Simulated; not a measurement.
# BaS (Fm-3m): the PBE gap against the k mesh of the density

How far can the k mesh of the density be lowered for the gap of BaS (Fm-3m)?

Main program and level: unnamed code; DFT, PBE, plane waves, PAW; PAW set soft_1.

## (1) Set-up

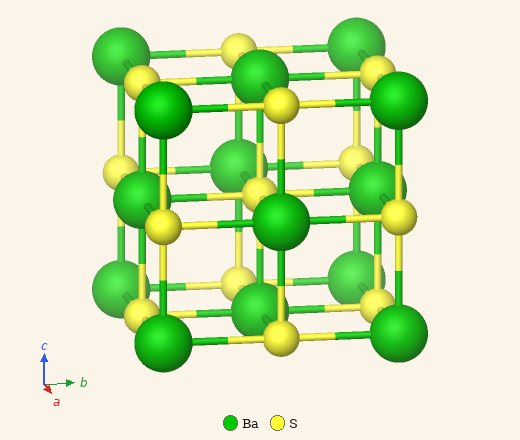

The starting structure, seen slightly off an axis (barium green, sulfur yellow). This picture shows the conventional cell, with its axes. Some periodic images of atoms are drawn too.

The cell and positions come from the Crystallography Open Database and are kept as given unless a step says otherwise. Spin-orbit coupling is left out unless a step names it.

## (2) k mesh of the density: 2×2×2

Contents of input.yaml:

```yaml
crystal:
  lattice:
    - [0.0, 3.19375, 3.19375]
    - [3.19375, 0.0, 3.19375]
    - [3.19375, 3.19375, 0.0]
  atoms:
    - { symbol: Ba, position: [0.0, 0.0, 0.0] }
    - { symbol: S, position: [0.5, 0.5, 0.5] }
kpoints:
  mp_grid: { grid: [2, 2, 2] }
  band_path:
    path:
      - [0.0, 0.0, 0.0]
      - [0.5, 0.0, 0.5]
      - [0.625, 0.25, 0.625]
      - [0.375, 0.375, 0.75]
      - [0.5, 0.5, 0.5]
      - [0.5, 0.25, 0.75]
    npoints: 1
hamiltonian:
  xc: pbe
  pseudopotentials: { kind: paw, paw: { folder: soft_1 } }
scf:
  occupations: { method: fixed }
  n_extra_bands: 4
output:
  eigenvalues: true
```

Run with:

```bash
> dft run input.yaml --threads 24 --pin off --max-ram 82944MiB --backend cuda --events-out ev --progress --plain --runs-dir out --devices 1 --max-vram 78GiB
```

Numbers of over 12 decimals in the logs are rounded to 6 here.

The log of the run:

```text
scf.n_extra_bands = 4 over 8 filled bands (N_el = 16.0): the run solves 12 bands
GPUs: using 1 of 1 available (devices: 1).
Engine: dft, aarch64-unknown-linux-gnu
Pseudopotentials: kind: paw
Pseudopotential: Ba, paw, valence charge 10, recommended cutoff 420 eV (normal), soft_1/Ba.paw
Pseudopotential: S, paw, valence charge 6, recommended cutoff 420 eV (normal), soft_1/S.paw
Functional definition: PBE
  parameter kappa = 0.804
  parameter beta = 0.066725
  exchange = pbe_x(kappa = kappa, mu = beta*pi^2/3)
  correlation = pbe_c(beta = beta)
device memory: the entry about to start is reckoned to put 1.4 GiB on a device that reports 181.8 GiB free (of which the cap on the GPU budget leaves the run 78.0 GiB)
GPU FFT provider: cuFFT
GPU libraries: cuBLAS 13.8.1, cuFFT 12.4.0, cuSOLVER 12.3.2
GPU matrix products: emulated (plane waves: as basis.precision tells), large ones in fixed point in workspaces of 1.00 GiB
Crystal: 2 atoms, lattice volume = 65.153 Å³
Basis set: ecut = 420 eV, 1243 PW (Γ)
Bands: 12, of which v1, the nominal top of the filled ones, is band 8 counted from 1 (7 counted from 0)
Symmetry: 48 space group operations
Space group: Fm-3m (ITA 225), of the structure as read, at distance tolerance 4.0e-5 Å
k-points: 3 of 8
Non-local potential: Ba, projectors of the file, l = 0: 3, l = 1: 2, l = 2: 2, l = 3: 2
Non-local potential: S, projectors of the file, l = 0: 2, l = 1: 2, l = 2: 1
PAW form: soft (Blöchl's): semilocal exchange-correlation on the pseudo side does not see the compensation charge
PAW one-centre angular grid: Ba, 194 points (default); XC on 64 Gauss nodes
PAW one-centre angular grid: S, 110 points (default); XC on 64 Gauss nodes
Initial density: superposition of atomic densities (chi_scale 0.1, normalization cell, long waves kept (reshape's long-wave potential 0.00 eV rms))
Initial wavefunctions: pseudopotential atomic-orbital guess
GPU buffer pool allocated for 32768 grid points (all kernels)
GPU transforms: local potential and band sums: pruned to the plane-wave sphere, on 30×32×32
Functional: x = pbe(κ = 0.804, μ = 0.219515), c = pbe(β = 0.066725)
SCF iter   1: F=—  HF=-6855.809103 eV  |F-HF|=—  |Δ(HF+E_count)|=         —  Δρ=2.11e-2  dr2=4.63e-1  ethr=3.10e-3  ⟨swp⟩=5.3  Hψ=203  notcnv=0  defer=3
preconditioner: auto → none  [insulator: Δε(μ)=1.834 eV  Ē_g=12.035 eV  n_scr=14 (ndim 8)  ℏωp=17.2 eV  f_vac=0.000  ε∞_Penn≈3.0]
SCF iter   2: F=—  HF=-6855.730810 eV  |F-HF|=—  |Δ(HF+E_count)|=   7.83e-2  Δρ=9.10e-3  dr2=7.84e-2  ethr=2.90e-3  ⟨swp⟩=3.7  Hψ=86  notcnv=0  defer=3
SCF iter   3: F=—  HF=-6855.754917 eV  |F-HF|=—  |Δ(HF+E_count)|=   2.41e-2  Δρ=3.53e-3  dr2=1.01e-2  ethr=4.90e-4  ⟨swp⟩=2.0  Hψ=53  notcnv=0  defer=4
SCF iter   4: F=—  HF=-6855.755546 eV  |F-HF|=—  |Δ(HF+E_count)|=   6.29e-4  Δρ=8.10e-4  dr2=8.56e-4  ethr=6.29e-5  ⟨swp⟩=3.0  Hψ=60  notcnv=0  defer=4
SCF iter   5: F=—  HF=-6855.755900 eV  |F-HF|=—  |Δ(HF+E_count)|=   3.54e-4  Δρ=1.65e-4  dr2=1.92e-5  ethr=5.35e-6  ⟨swp⟩=2.3  Hψ=57  notcnv=0  defer=4
SCF iter   6: F=—  HF=-6855.755871 eV  |F-HF|=—  |Δ(HF+E_count)|=   2.93e-5  Δρ=3.09e-5  dr2=9.51e-7  ethr=1.20e-7  ⟨swp⟩=2.3  Hψ=62  notcnv=0
SCF iter   7: F=-6855.755870 eV  HF=-6855.755870 eV  |F-HF|=1.49e-8  |Δ(HF+E_count)|=   3.56e-7  Δρ=5.52e-6  dr2=2.39e-8  ethr=6.25e-10  ⟨swp⟩=5.3  Hψ=206  notcnv=0
SCF 1 converged in 7 iterations: F = -6855.755870 eV  dr2 = 2.39e-8
[...]
device memory: the entry about to start is reckoned to put 1.6 GiB on a device that reports 179.1 GiB free (of which the cap on the GPU budget leaves the run 78.0 GiB)
NSCF: frozen V_eff on 6 k-points
SCF converged after 7 iterations
Free energy (F): -6855.755870 eV
Harris-Foulkes:  -6855.755870 eV  (|F-HF|=1.49e-8)
Internal energy: -6855.755870 eV  (E = F + TS)
E sigma→0 (E₀):  -6855.755870 eV
Fermi energy:    5.966461 eV
--- Per-component energies (eV) ---
  E_band       = -49.632580
  E_kinetic    = 266.936764
  E_local      = -435.166655  (includes V_loc(G=0)·N_el)
  E_nonlocal   = 127.387179
  E_hartree    = 127.668331
  E_xc         = -288.501976
  E_vxc        = -212.563280  (∫ρ·V_xc dr)
  E_paw        = -5803.841946  (= ΣΔE_a)
  E_vpaw       = -51.561433  (= ΣTr[D̂ρ^β])
  E_aug_tail   = -0.000002  (compensation charges beyond the density's cutoff)
  E_ewald      = -850.237565
  E_smearing   = -0.000000  (= −TS)
  E_closure    = -0.000000  (closes the sum)
  Σ components = -6855.755870   (vs F -6855.755870, Δ=0.00e0)
--- Band table (eV) ---
  k-point 0: bands = [... 4 lower, -4.2887, 5.9665, 5.9665, 5.9665, 9.5709, 9.7766, 9.7766, 9.7766]
  k-point 1: bands = [... 4 lower, -3.0968, 4.0647, 4.9263, 4.9263, 11.4131, 11.4992, 12.2066, 12.2066]
  k-point 2: bands = [... 4 lower, -4.1955, 5.4921, 5.8524, 5.8524, 8.0356, 11.8339, 11.9565, 13.3728]
```

Run time: 1 s. Hardware: 1 × NVIDIA GB200 (shared by 2 runs) with 24 threads of Arm Neoverse V2, shared host; peak memory 0.95 GiB.

The column dr2 measures how far the density is from self-consistency, as an energy; F and HF (Harris–Foulkes) agree once it is small.

Numbers from this step:

```yaml
gap: 2.069 eV
valence_top_at: Γ
conduction_bottom_at: X
least_direct_gap: 2.183 eV
```

The gap is indirect, with the least direct gap 0.11 eV higher.

## (3) k mesh of the density: 4×4×4

Changes to input.yaml since step 2:

```diff
@@ -9,3 +9,3 @@
 kpoints:
-  mp_grid: { grid: [2, 2, 2] }
+  mp_grid: { grid: [4, 4, 4] }
   band_path:
```

The log of the run:

```text
[...]
GPUs: using 1 of 1 available (devices: 1).
[...]
GPU FFT provider: cuFFT
GPU libraries: cuBLAS 13.8.1, cuFFT 12.4.0, cuSOLVER 12.3.2
[...]
Crystal: 2 atoms, lattice volume = 65.153 Å³
Basis set: ecut = 420 eV, 1243 PW (Γ)
Bands: 12, of which v1, the nominal top of the filled ones, is band 8 counted from 1 (7 counted from 0)
[... 1 set-up line as in the run before ...]
[...]
E sigma→0 (E₀):  -6856.016641 eV
Fermi energy:    5.808615 eV
[...]
--- Band table (eV; the first three rows and the last of 8) ---
  k-point 0: bands = [... 4 lower, -4.4796, 5.8086, 5.8086, 5.8086, 9.4954, 9.7703, 9.7703, 9.7703]
  k-point 1: bands = [... 4 lower, -3.6884, 4.7127, 5.2296, 5.2296, 9.9301, 10.6110, 10.6110, 11.2753]
  k-point 2: bands = [... 4 lower, -3.2288, 3.9527, 4.7957, 4.7957, 11.3587, 11.4422, 12.2154, 12.2154]
  k-point 7: bands = [... 4 lower, -3.8362, 4.7503, 5.3850, 5.3850, 10.1022, 10.1022, 12.1710, 12.7256]
[key lines of the parts left out:]
SCF converged after 7 iterations
Free energy (F): -6856.016641 eV
```

Wall time 0.97 s (1 × NVIDIA GB200 (shared by 2 runs) with 24 threads); peak memory 0.95 GiB.

Numbers from this step:

```yaml
gap: 2.202 eV
valence_top_at: Γ
conduction_bottom_at: X
least_direct_gap: 2.307 eV
```

The gap is 2.202 eV, +0.133 eV from the run before at this level.

## (4) k mesh of the density: 6×6×6 (the default)

input.yaml, the sections that differ from step 3:

```yaml
kpoints:
  mp_grid: { grid: [6, 6, 6] }
  band_path:
    path:
      - [[0.0, 0.0, 0.0], [0.5, 0.0, 0.5], [0.625, 0.25, 0.625]]
      - [[0.375, 0.375, 0.75], [0.0, 0.0, 0.0], [0.5, 0.5, 0.5], [0.5, 0.25, 0.75], [0.5, 0.0, 0.5]]
    npoints: 10
scf:
  occupations: { method: fermi_dirac, width: 0.02 }
  n_extra_bands: 4
# crystal, hamiltonian, output: as in step 3
```

The log of the run:

```text
[...]
GPUs: using 1 of 1 available (devices: 1).
[...]
GPU FFT provider: cuFFT
GPU libraries: cuBLAS 13.8.1, cuFFT 12.4.0, cuSOLVER 12.3.2
[...]
Crystal: 2 atoms, lattice volume = 65.153 Å³
Basis set: ecut = 420 eV, 1243 PW (Γ)
Bands: 12, of which v1, the nominal top of the filled ones, is band 8 counted from 1 (7 counted from 0)
[... 1 set-up line as in the run before ...]
[...]
E sigma→0 (E₀):  -6856.020714 eV
Fermi energy:    6.907050 eV
[...]
--- Band table (eV; the first three rows and the last of 16) ---
  k-point 0: bands = [... 4 lower, -4.4855, 5.8037, 5.8037, 5.8037, 9.4928, 9.7699, 9.7699, 9.7699]
  k-point 1: bands = [... 4 lower, -3.9967, 5.1848, 5.4888, 5.4888, 9.7694, 10.1560, 10.1560, 10.4521]
  k-point 2: bands = [... 4 lower, -3.4470, 4.3060, 4.9960, 4.9960, 10.2680, 11.2000, 11.2000, 11.9112]
  k-point 15: bands = [... 4 lower, -3.9616, 4.9604, 5.3483, 5.4769, 9.0546, 11.3088, 12.0657, 12.8279]
[key lines of the parts left out:]
SCF converged after 7 iterations
Free energy (F): -6856.020714 eV
```

Run time: 1.1 s. Hardware: 1 × NVIDIA GB200 (shared by 2 runs) with 24 threads; peak memory 1.1 GiB.

Numbers from this step:

| Item | Value |
| --- | --- |
| gap | 2.206 eV |
| valence top at | Γ |
| conduction bottom at | X |
| least direct gap | 2.311 eV |

The gap is 2.206 eV, +0.004 eV from the run before at this level.

## (5) k mesh of the density: 10×10×10

input.yaml, the sections that differ from step 4:

```yaml
kpoints:
  mp_grid: { grid: [10, 10, 10] }
  band_path:
    path:
      - [0.0, 0.0, 0.0]
      - [0.5, 0.0, 0.5]
      - [0.625, 0.25, 0.625]
      - [0.375, 0.375, 0.75]
      - [0.5, 0.5, 0.5]
      - [0.5, 0.25, 0.75]
    npoints: 1
scf:
  occupations: { method: fixed }
  n_extra_bands: 4
# crystal, hamiltonian, output: as in step 4
```

The log of the run:

```text
[...]
GPUs: using 1 of 1 available (devices: 1).
[...]
GPU FFT provider: cuFFT
GPU libraries: cuBLAS 13.8.1, cuFFT 12.4.0, cuSOLVER 12.3.2
[...]
Crystal: 2 atoms, lattice volume = 65.153 Å³
Basis set: ecut = 420 eV, 1243 PW (Γ)
Bands: 12, of which v1, the nominal top of the filled ones, is band 8 counted from 1 (7 counted from 0)
[... 1 set-up line as in the run before ...]
[...]
E sigma→0 (E₀):  -6856.020853 eV
Fermi energy:    5.803402 eV
[...]
--- Band table (eV; the first three rows and the last of 47) ---
  k-point 0: bands = [... 4 lower, -4.4859, 5.8034, 5.8034, 5.8034, 9.4927, 9.7699, 9.7699, 9.7699]
  k-point 1: bands = [... 4 lower, -4.2517, 5.5414, 5.6754, 5.6754, 9.7283, 9.9039, 9.9119, 9.9119]
  k-point 2: bands = [... 4 lower, -3.8706, 4.9912, 5.3829, 5.3829, 9.8137, 10.3191, 10.3191, 10.7763]
  k-point 46: bands = [... 4 lower, -3.8863, 4.8264, 5.3547, 5.4301, 9.4456, 10.8146, 12.1251, 12.7765]
[key lines of the parts left out:]
SCF converged after 7 iterations
Free energy (F): -6856.020853 eV
```

Run time: 1.2 s. Hardware: 1 × NVIDIA GB200 (shared by 2 runs) with 24 threads; peak memory 0.93 GiB.

Numbers from this step:

* gap: 2.206 eV
* valence top at: Γ
* conduction bottom at: X
* least direct gap: 2.311 eV

The gap is 2.206 eV, as in the run before at this level.

## (6) The series

Differences are against the last row; a negative gap means that bands overlap, and a run with a band path holds that path's time. Times are wall times on 1 × NVIDIA GB200 (shared by 2 runs) with 24 threads of Arm Neoverse V2, shared host, good to a factor of about two.

| k mesh of the density | gap (eV) | direct gap (eV) | gap error (eV) | energy error (meV/atom) | irreducible k | time |
| --- | --- | --- | --- | --- | --- | --- |
| 2×2×2 | 2.069 | 2.183 | −0.137 | +132.5 | 3 | 1 s |
| 4×4×4 | 2.202 | 2.307 | −0.004 | +2.1 | 8 | 0.97 s |
| 6×6×6 | 2.206 | 2.311 | −0.0002 | +0.1 | 16 | 1.1 s |
| 10×10×10 | 2.206 | 2.311 | +0.000 | +0.0 | 47 | 1.2 s |

## (7) Summary of results

```json
{"2×2×2": "2.069 eV", "4×4×4": "2.202 eV", "6×6×6": "2.206 eV", "10×10×10": "2.206 eV"}
```

What this shows: The gap holds to 0.02 eV from 4×4×4 on. At 2×2×2 the gap is off by −0.137 eV and the energy by +132 meV/atom. The gap is read over the mesh and added points near the edges, so meshes differ mainly through the density and, for a hybrid, the exchange operator.

[Paths, hosts, dates, memory and timing lines, banners, echoed tables and standing remarks are left out of the program output.]

[Logs are printed without paths, hosts, clocks, repeated set-up lines and the standing remarks that a program may print on its own settings, such as how far it seeks lower states.]

[Runs of the session that timed out or met a known fault of the program may be left out.]

[Cells called generated may have been cut or substituted from an entry of the Crystallography Open Database or the Materials Project.]

[Hosts, paths, dates, database ids (printed as entryN), source tags and the programs' standing remarks are cut or masked in the printed files.]
